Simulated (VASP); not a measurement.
**Band-structure run, with input and output: CsSnI3 (part 1 of 2)**

CsSnI3 (5 atoms in the cell), computed with Kohn-Sham DFT of a periodic cell, LDA, VASP PAW LDA potentials, recommended, no spin polarisation (VASP 6.6.1).

The structure derives from an entry of the Crystallography Open Database.

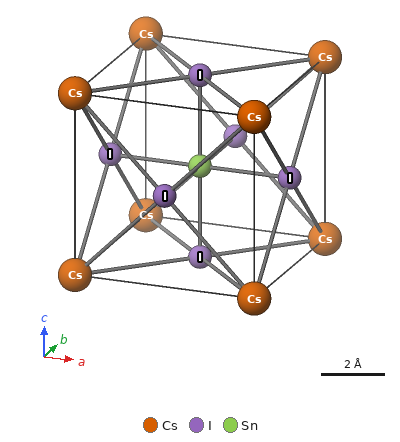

Figure 1. The input geometry (ball-and-stick view of the cell of the calculation, seen at an oblique angle). An atom can appear more than once, as a periodic image. Near neighbours in the periodic cell (some may lie outside the picture): Cs has 12 I at 4.39 Å; I has 4 Cs at 4.39 Å and 2 Sn at 3.10 Å; Sn has 6 I at 3.10 Å.

INCAR
```
PREC = Accurate
ENCUT = 520
EDIFF = 1E-6
ISMEAR = 0
SIGMA = 0.02
LREAL = F
LASPH = T
NELM = 80
ALGO = Fast
ISIF = 2
LWAVE = F
LCHARG = F
GGA = CA
KPAR = 2
```

KPOINTS
```
regular mesh
0
Gamma
  6 6 6
```

KPOINTS_OPT
```
path GXMGRX,MR
10
line-mode
reciprocal
 0.0000000000  0.0000000000  0.0000000000  G
 0.0000000000  0.5000000000  0.0000000000  X

 0.0000000000  0.5000000000  0.0000000000  X
 0.5000000000  0.5000000000  0.0000000000  M

 0.5000000000  0.5000000000  0.0000000000  M
 0.0000000000  0.0000000000  0.0000000000  G

 0.0000000000  0.0000000000  0.0000000000  G
 0.5000000000  0.5000000000  0.5000000000  R

 0.5000000000  0.5000000000  0.5000000000  R
 0.0000000000  0.5000000000  0.0000000000  X

 0.5000000000  0.5000000000  0.0000000000  M
 0.5000000000  0.5000000000  0.5000000000  R
```

POSCAR
```
CsSnI3
1.0
    6.2057000000      0.0000000000      0.0000000000
    0.0000000000      6.2057000000      0.0000000000
    0.0000000000      0.0000000000      6.2057000000
Cs I Sn
1 3 1
Direct
    0.0000000000      0.0000000000      0.0000000000
    0.5000000000      0.5000000000      0.0000000000
    0.5000000000      0.0000000000      0.5000000000
    0.0000000000      0.5000000000      0.5000000000
    0.5000000000      0.5000000000      0.5000000000
```

Launch command:
```bash
cat potpaw_LDA.64/Cs_sv/POTCAR potpaw_LDA.64/I/POTCAR potpaw_LDA.64/Sn_d/POTCAR > POTCAR
mpirun -np 2 vasp_std > vasp.out
```

OSZICAR
```
N       E                     dE             d eps       ncg     rms          rms(c)
DAV:   1     0.355913816054E+03    0.35591E+03   -0.18355E+04  1040   0.155E+03
DAV:   2     0.327279505122E+02   -0.32319E+03   -0.31628E+03  1222   0.311E+02
DAV:   3    -0.141678632211E+02   -0.46896E+02   -0.46047E+02  1272   0.127E+02
DAV:   4    -0.162135771877E+02   -0.20457E+01   -0.20398E+01  1244   0.296E+01
DAV:   5    -0.162821702011E+02   -0.68593E-01   -0.68502E-01  1622   0.552E+00    0.428E+00
RMM:   6    -0.160379998732E+02    0.24417E+00   -0.37135E-01  1249   0.268E+00    0.261E+00
RMM:   7    -0.160101273524E+02    0.27873E-01   -0.48876E-01  1170   0.207E+00    0.826E-01
RMM:   8    -0.160032917862E+02    0.68356E-02   -0.67141E-02  1308   0.171E+00    0.333E-01
RMM:   9    -0.160032924355E+02   -0.64922E-06   -0.14106E-02  1455   0.719E-01    0.125E-01
RMM:  10    -0.160031782576E+02    0.11418E-03   -0.28520E-03  1544   0.297E-01    0.690E-02
RMM:  11    -0.160031758339E+02    0.24237E-05   -0.57705E-04  1386   0.131E-01    0.207E-02
RMM:  12    -0.160031835515E+02   -0.77176E-05   -0.10868E-04  1589   0.630E-02    0.158E-02
RMM:  13    -0.160031848385E+02   -0.12870E-05   -0.14856E-05  1368   0.229E-02    0.180E-02
RMM:  14    -0.160031842086E+02    0.62986E-06   -0.22480E-06   853   0.113E-02
   1 F= -.16003184E+02 E0= -.16003184E+02  d E =-.647416E-21
       N       E                     dE             ncg
DAV:   1     0.506705728791E+03   -0.10750E+05     1040
DAV:   2    -0.595583133831E+04   -0.64625E+04     1232
DAV:   3    -0.684403643066E+04   -0.88821E+03     1262
DAV:   4    -0.688185847411E+04   -0.37822E+02     1264
DAV:   5    -0.688312742432E+04   -0.12690E+01     1656
DAV:   6    -0.688313558912E+04   -0.81648E-02     1352
DAV:   7    -0.688313585886E+04   -0.26974E-03     1664
DAV:   8    -0.688313586118E+04   -0.23149E-05     1062
DAV:   9    -0.688313586140E+04   -0.22079E-06      968
       N       E                     dE             ncg
DAV:   1     0.527082894070E+03   -0.11174E+05     1040
DAV:   2    -0.591119226168E+04   -0.64383E+04     1220
DAV:   3    -0.682362457128E+04   -0.91243E+03     1294
DAV:   4    -0.686088388361E+04   -0.37259E+02     1204
DAV:   5    -0.686213407581E+04   -0.12502E+01     1634
DAV:   6    -0.686214368776E+04   -0.96120E-02     1326
DAV:   7    -0.686214410048E+04   -0.41271E-03     1648
DAV:   8    -0.686214410415E+04   -0.36747E-05     1082
DAV:   9    -0.686214410438E+04   -0.23299E-06      938
       N       E                     dE             ncg
DAV:   1     0.508555907187E+03   -0.18524E+05     1040
DAV:   2    -0.590096476653E+04   -0.64095E+04     1240
DAV:   3    -0.675402030075E+04   -0.85306E+03     1320
DAV:   4    -0.679126477842E+04   -0.37244E+02     1216
DAV:   5    -0.679255293779E+04   -0.12882E+01     1576
DAV:   6    -0.679256497980E+04   -0.12042E-01     1242
DAV:   7    -0.679256539483E+04   -0.41503E-03     1592
DAV:   8    -0.679256540220E+04   -0.73698E-05     1016
DAV:   9    -0.679256540250E+04   -0.30669E-06      798
```

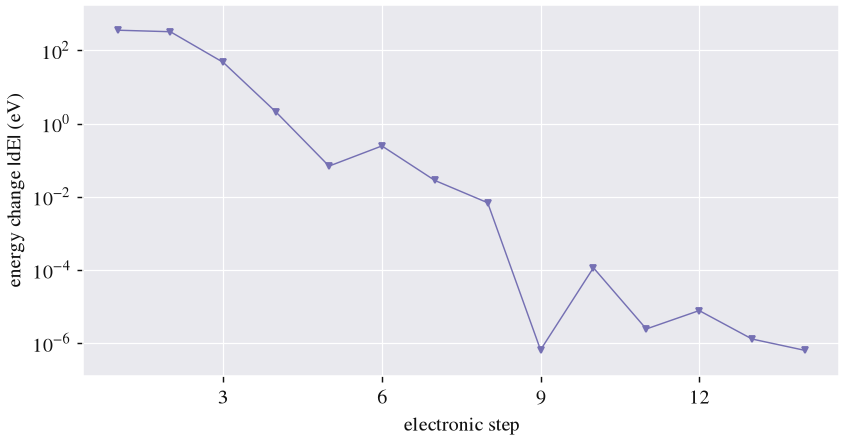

Figure 2. Convergence of the self-consistent field: energy change |dE| against the electronic step. It takes 14 electronic steps. The density is held fixed in the first few steps, and dE rises again when its update begins.

Parts of OUTCAR
```
PREC = Accurate
   ENCUT = 520
   EDIFF = 1E-6
   ISMEAR = 0
   LREAL = F
   LASPH = T
   NELM = 80
   ISIF = 2
   GGA = CA

 ion  position               nearest neighbor table
   1  0.000  0.000  0.000-
   2  0.500  0.500  0.000-   5 3.10   5 3.10
   3  0.500  0.000  0.500-   5 3.10   5 3.10
   4  0.000  0.500  0.500-   5 3.10   5 3.10
   5  0.500  0.500  0.500-   2 3.10   3 3.10   4 3.10   2 3.10   3 3.10   4 3.10

  LATTYP: Found a simple cubic cell.
 ALAT       =     6.2057000000

  Lattice vectors:

 A1 = (   6.2057000000,   0.0000000000,   0.0000000000)
 A2 = (   0.0000000000,   6.2057000000,   0.0000000000)
 A3 = (   0.0000000000,   0.0000000000,   6.2057000000)

Analysis of symmetry for initial positions (statically):
=====================================================================
 Subroutine PRICEL returns:
 Original cell was already a primitive cell.

 Routine SETGRP: Setting up the symmetry group for a
 simple cubic supercell.

 Subroutine GETGRP returns: Found 48 space group operations
 (whereof 48 operations were pure point group operations)
 out of a pool of 48 trial point group operations.

The static configuration has the point symmetry O_h .

Analysis of symmetry for dynamics (positions and initial velocities):
=====================================================================
 Subroutine PRICEL returns:
 Original cell was already a primitive cell.

 Routine SETGRP: Setting up the symmetry group for a
 simple cubic supercell.

 Subroutine GETGRP returns: Found 48 space group operations
 (whereof 48 operations were pure point group operations)
 out of a pool of 48 trial point group operations.

The dynamic configuration has the point symmetry O_h .

 Subroutine INISYM returns: Found 48 space group operations
 (whereof 48 operations are pure point group operations),
 and found     1 'primitive' translations

----------------------------------------------------------------------------------------

                                     Primitive cell

  volume of cell :     238.9859

  direct lattice vectors                    reciprocal lattice vectors
     6.205700000  0.000000000  0.000000000     0.161142176  0.000000000  0.000000000
     0.000000000  6.205700000  0.000000000     0.000000000  0.161142176  0.000000000
     0.000000000  0.000000000  6.205700000     0.000000000  0.000000000  0.161142176

  length of vectors
     6.205700000  6.205700000  6.205700000     0.161142176  0.161142176  0.161142176

  position of ions in fractional coordinates (direct lattice)
     0.000000000  0.000000000  0.000000000
     0.500000000  0.500000000  0.000000000
     0.500000000  0.000000000  0.500000000
     0.000000000  0.500000000  0.500000000
     0.500000000  0.500000000  0.500000000

  ion indices of the primitive-cell ions
   primitive index   ion index
                 1           1
                 2           2
                 3           3
                 4           4
                 5           5

----------------------------------------------------------------------------------------

 KPOINTS: regular mesh

Automatic generation of k-mesh.
 Grid dimensions read from file:
 generate k-points for:    6    6    6

 Generating k-lattice:

  Cartesian coordinates                     Fractional coordinates (reciprocal lattice)
     0.026857029  0.000000000  0.000000000     0.166666667  0.000000000  0.000000000
     0.000000000  0.026857029  0.000000000     0.000000000  0.166666667  0.000000000
     0.000000000  0.000000000  0.026857029     0.000000000  0.000000000  0.166666667

  Length of vectors
     0.026857029  0.026857029  0.026857029

  Shift w.r.t. Gamma in fractional coordinates (k-lattice)
     0.000000000  0.000000000  0.000000000

 Subroutine IBZKPT returns following result:
 ===========================================

 Found     20 irreducible k-points:

 Following reciprocal coordinates:
            Coordinates               Weight
  0.000000  0.000000  0.000000      1.000000
  0.166667  0.000000  0.000000      6.000000
  0.333333  0.000000  0.000000      6.000000
  0.500000  0.000000  0.000000      3.000000
  0.166667  0.166667  0.000000     12.000000
  0.333333  0.166667  0.000000     24.000000
  0.500000  0.166667  0.000000     12.000000
  0.333333  0.333333  0.000000     12.000000
  0.500000  0.333333  0.000000     12.000000
  0.500000  0.500000  0.000000      3.000000
  0.166667  0.166667  0.166667      8.000000
  0.333333  0.166667  0.166667     24.000000
  0.500000  0.166667  0.166667     12.000000
  0.333333  0.333333  0.166667     24.000000
  0.500000  0.333333  0.166667     24.000000
  0.500000  0.500000  0.166667      6.000000
  0.333333  0.333333  0.333333      8.000000
  0.500000  0.333333  0.333333     12.000000
  0.500000  0.500000  0.333333      6.000000
  0.500000  0.500000  0.500000      1.000000
```
